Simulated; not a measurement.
# KPF6 (R-3): V_F, q = −1, part 2 of 2

How does the lattice of KPF6 (R-3) respond to V_F at charge −1, and which states lie at the filling edge? The model is a cell of 64 host atoms with 1 F taken out.

Plane-wave PAW DFT, PBEsol; relaxation and single points of a defect supercell at fixed charge in a uniform background.

So far: The structure; Relaxation, PBEsol.

## Step 3: Levels and charges at this geometry

Level of this step: plane-wave PAW DFT, PBEsol; single point of a charged defect supercell on the structure relaxed with PBEsol.

This run also reports how far each state near the gap is spread.

qm1.point/input.yaml reads:

```yaml
crystal:
  checkpoint: "../qm1.relax.run"
  host: checkpoint
total_charge: -1
basis:
  ecutwfc: 420
  xc_grid: 2
hamiltonian:
  xc: pbesol
kpoints:
  mp_grid: { grid: [1, 1, 1], shift: [0.25, 0.25, 0.25] }
scf:
  occupations: { method: fixed }
  max_iter: 80
output:
  forces: true
  eigenvalues: true
  charged_corrections:
    epsilon: [1.88, 1.88, 1.92]
    static_epsilon: [7.64, 7.64, 5.17]
    defect_position: [0.631754, 0.461405, 0.609064]
  eigenstates: { localisation: true }
  populations: true
  band_densities: [{ bands: [v1, v1] }, { bands: [c1, c1] }]
  write_density: true
  write_potential: true
  volumetric_format: npy
  elf: true
checkpoint:
  read: "../qm1.relax.run"
  write: "../qm1.point.run"
  compress: false
  write_wavefunctions: false
  write_every: 100000
```

Run with:

```
$ dft run input.yaml --threads 4 --pin off --max-ram 6594MiB --backend cpu --events-out ev --progress --plain --runs-dir out
```

Numbers of over 12 decimals in the logs are rounded to 6 here.

Log:

```text
[...]
crystal.checkpoint: the structure is that of <dir>, a `relax` run, at its step 11: its result, under pbesol at a charge of -1 e; 63 atoms read, 0 with a starting moment; crystal.structure_sha256 for this input is
[...]
Crystal: 63 atoms, lattice volume = 872.244 Å³
Basis set: ecut = 420 eV, 17013 PW (Γ), exchange–correlation on 144×144×144 points (8 copies of the dense FFT grid, shifted against one another)
Bands: 284, of which v1, the nominal top of the filled ones, is band 221 counted from 1 (220 counted from 0)
Symmetry: 1 space group operations
[...]
k-points: 1
[...]
Stability of the state it starts from, as read at its close in the unpolarized treatment: not read negative (Ritz values of 1 − χ₀K, real part plus size of imaginary part, from 1.0 to 1.1, by its mixing steps under no symmetry)
[...]
SCF iter   1: F=—  HF=-55709.784856 eV  |F-HF|=—  |Δ(HF+E_count)|=         —  Δρ=1.26e-6  dr2=1.12e-8  ethr=8.02e-12  ⟨swp⟩=3.0  Hψ=692  notcnv=0
[...]
SCF iter   2: F=-55709.784856 eV  HF=-55709.784856 eV  |F-HF|=4.54e-9  |Δ(HF+E_count)|=   5.47e-9  Δρ=6.26e-7  dr2=4.21e-9  ethr=2.54e-12  ⟨swp⟩=9.0  Hψ=1442  notcnv=0
SCF 1 converged in 2 iterations: F = -55709.784856 eV  dr2 = 4.21e-9
[...]
SCF converged after 2 iterations
Free energy (F): -55709.784856 eV
[...]
Internal energy: -55709.784856 eV  (E = F + TS)
E sigma→0 (E₀):  -55709.784856 eV
Fermi energy:    4.283114 eV
[...]
--- Forces (eV/Å), atoms counted from 1 ---
  atom   1  K      0.00244947     0.00100519    -0.00203563
  atom   2  P     -0.01473594    -0.00068445    -0.00007764
  [... 11 atoms left out ...]
  atom  14  F     -0.00241277     0.00660601     0.00250358
  [... 8 atoms left out ...]
  atom  23  F      0.00109868    -0.00172439    -0.00071598
  [... 8 atoms left out ...]
  atom  32  F     -0.00086291     0.00129297     0.00022779
  [... 4 atoms left out ...]
  atom  37  F     -0.00110478    -0.00357085     0.00167018
  [... 3 atoms left out ...]
  atom  41  K     -0.00067349    -0.00243114     0.00074031
  [... 2 atoms left out ...]
  atom  44  F     -0.00123344     0.00345796     0.00323784
  atom  45  F     -0.00252026    -0.00188979     0.00272675
  [... 5 atoms left out ...]
  atom  51  F      0.00244906     0.00018411     0.00197079
  [... 4 atoms left out ...]
  atom  56  K     -0.00146688    -0.00127826     0.00220333
  atom  57  P     -0.00204120    -0.00360375    -0.00433652
  [... 6 atoms left out ...]
  max |Σ_I F_I| component: 4.56e-5 eV/Å
[...]
F Makov-Payne    = n/a  (the rows are of the electrons' constant alone; dft place-levels tells what screens the charge)
[...]
--- Band table (eV) ---
[...]
--- Löwdin populations: 63 sites ---
  site symbol       q [e]
     0      K      8.1980
     1      P      2.6018
  [... 11 atoms left out ...]
    13      F      7.5557
  [... 8 atoms left out ...]
    22      F      7.4666
  [... 8 atoms left out ...]
    31      F      7.5577
  [... 4 atoms left out ...]
    36      F      7.5554
  [... 3 atoms left out ...]
    40      K      8.1850
  [... 2 atoms left out ...]
    43      F      7.4617
    44      F      7.4630
  [... 5 atoms left out ...]
    50      F      7.5581
  [... 4 atoms left out ...]
    55      K      8.2034
    56      P      3.6089
  [... 6 atoms left out ...]
  spilling = 0.008460 (of n_electrons = 442.000000)
--- Band densities, each state counted as filled ---
  window                                       electrons  max residual (eV)  cut levels
  bands: [v1, v1]                               2.000000             1.2e-9           0
  bands: [c1, c1]                               2.000000             1.1e-4           0
```

The job ended after 10 s (4 threads of Arm Neoverse V2, shared host; peak memory 1.5 GiB).

States next to the filling edge at the first k-point, on the run's own zero (eigenstates.tsv). The participation number counts the atoms that a state is spread over, of 63; bands count from 0.

```csv
spin,band,energy (eV),occupation,participation,largest share on,share
both,215,0.805,2.00,4.5,F32,0.25
both,216,0.999,2.00,4.5,F37,0.26
both,217,1.206,2.00,4.1,F32,0.31
both,218,1.216,2.00,4.1,F51,0.30
both,219,1.451,2.00,4.6,F32,0.26
both,220,4.283,2.00,3.9,P57,0.45
both,221,8.208,0.00,56.4,P18,0.04
both,222,8.693,0.00,38.1,P42,0.07
both,223,8.798,0.00,37.8,P26,0.05
both,224,9.058,0.00,27.9,P2,0.11
both,225,9.287,0.00,26.4,P18,0.09
```

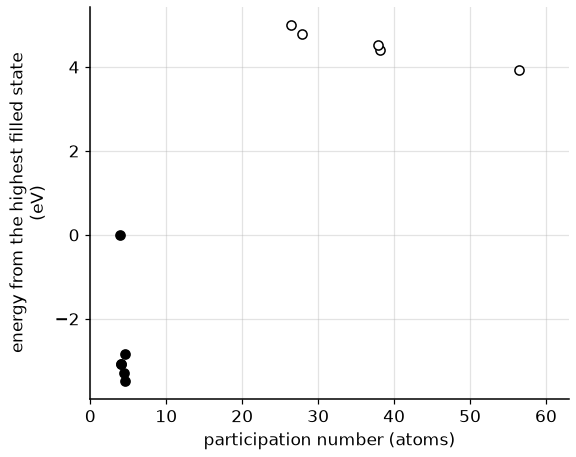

States next to the filling edge at the first k-point: energy against spread. Filled marks are occupied, open marks empty.

Under PBEsol at one point at (¼, ¼, ¼), the highest filled state is spread over 4 of 63 atoms, and the lowest empty one, 3.92 eV above it, is spread over 56 of 63 atoms.

Löwdin populations of the atoms near the centre, and their excess over far atoms of the same element, which can also hold differences between inequivalent host sites (the log counts sites from 0):

```csv
atom,distance from the centre (Å),electrons,excess
P57,1.49,3.609,1.006
F51,2.41,7.558,0.100
F32,2.42,7.558,0.099
F37,2.57,7.555,0.097
F14,2.58,7.556,0.097
F45,2.73,7.463,0.005
F44,2.77,7.462,0.003
K56,2.80,8.203,0.020
```

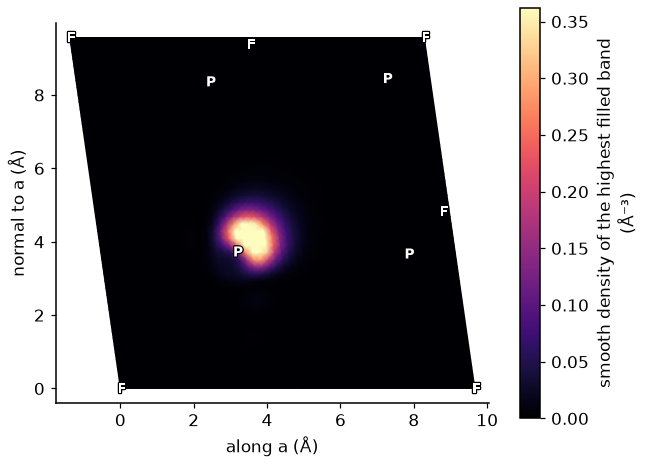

Smooth density of the highest filled band in the ac plane at fractional y = 0.463, through the centre, with atoms of F and P within 0.45 Å of it.

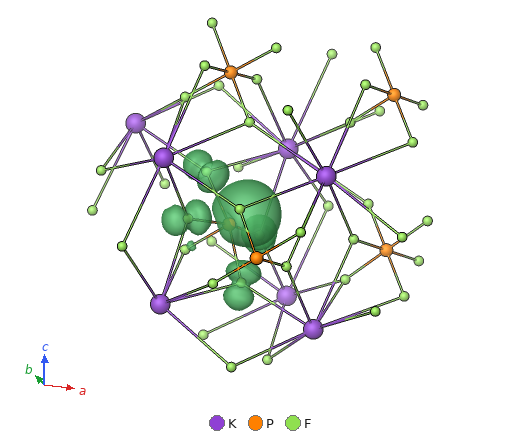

Surface of smooth density of the highest filled band = 0.062 Å⁻³, which holds about 70 % of the integral of its size. Atoms within 5.5 Å of the centre are drawn.

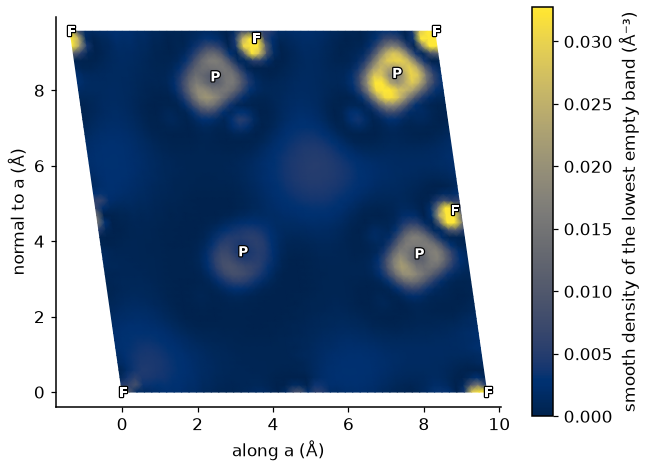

Smooth density of the lowest empty band in the ac plane at fractional y = 0.463, through the centre, with atoms of F and P within 0.45 Å of it.

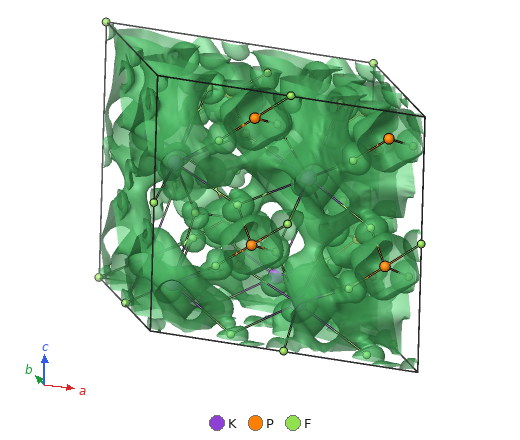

Surface of smooth density of the lowest empty band = 0.0022 Å⁻³, which holds about 70 % of the integral of its size. Bonds to atoms that aren't drawn are left out.

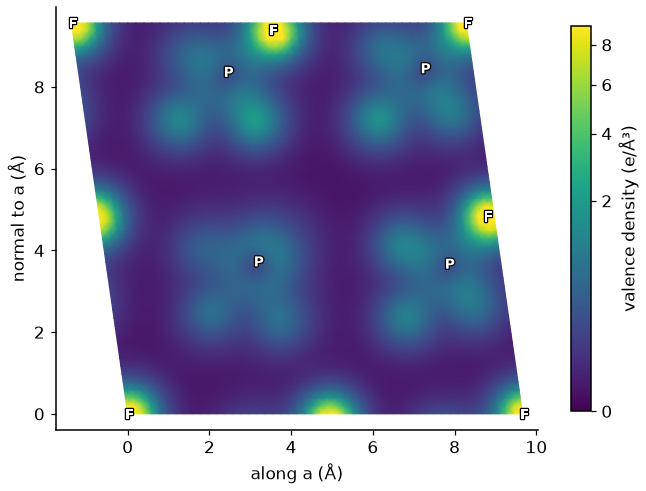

Valence density in the ac plane at fractional y = 0.463, through the centre, with atoms of F and P within 0.45 Å of it. It is the smooth field of the valence electrons, not physical close to the nuclei. The colour scale is stretched toward low values.

From the caveats of place-levels on the PBEsol run of this state at one point at (¼, ¼, ¼), each cut to its opening words:

- charge −1: how wide its charge is, is not read beside other atoms or cores, and a band state would take no correction
- charge −1: its alignment with the host at atomic sites is doubtful: the mean over the far sites moves by -0.1778 eV from their farther parts to their nearer, more than [...]

## Step 4: Outcome

* charge: −1
* total moment: none, the run has no spin polarisation
* energy gained in the first finished relaxation of this state as set up: 3.74 eV, from the randomly displaced start
* largest displacement from the ideal sites: 0.27 Å
* atoms nearest to the centre: P 1.49, F 2.41, F 2.42, F 2.57, F 2.58, F 2.73, F 2.77 Å
* correction by place-levels, image charge and alignment (PBEsol): 0.42 eV
* highest filled state at the first k-point: spread over 4 of 63 atoms
* lowest empty state at the first k-point: 3.92 eV above it, spread over 56 of 63 atoms

**Reading.** At charge −1 the cell relaxes by 3.74 eV from its start (a figure that depends in part on that start) in its first finished relaxation; after the last one (PBEsol) atoms stand up to 0.27 Å from the ideal sites; at the first k-point the highest filled state is spread over 4 of 63 atoms and the lowest empty one lies 3.92 eV above it. place-levels (PBEsol) holds charge −1 at 0 μB, and puts (0/−1) at 4.88 eV above the valence top, with a gap of 7.25 eV. The energy fell by 3.737 eV from the randomly displaced start; against the sites as typed, F14 ends farthest off, by 0.27 Å, once the mean shift is taken out. Keep in mind: one k-point off the zone centre stands for the whole zone; PBEsol makes the gap too small and tends to spread out bound carriers.

[Logs are printed without paths, hosts, clocks, repeated set-up lines and the standing remarks that a program may print on its own settings, such as how far it seeks lower states.]

[Hosts, paths, dates, database ids (printed as entryN), source tags and the programs' standing remarks are cut or masked in the printed files.]

[A defect's name tells the site on which it was built; relaxed atoms can leave that site.]

[For some hosts the program warned that the k-mesh of the response run may be too coarse for force constants and the static dielectric constant; such warnings are not shown here.]
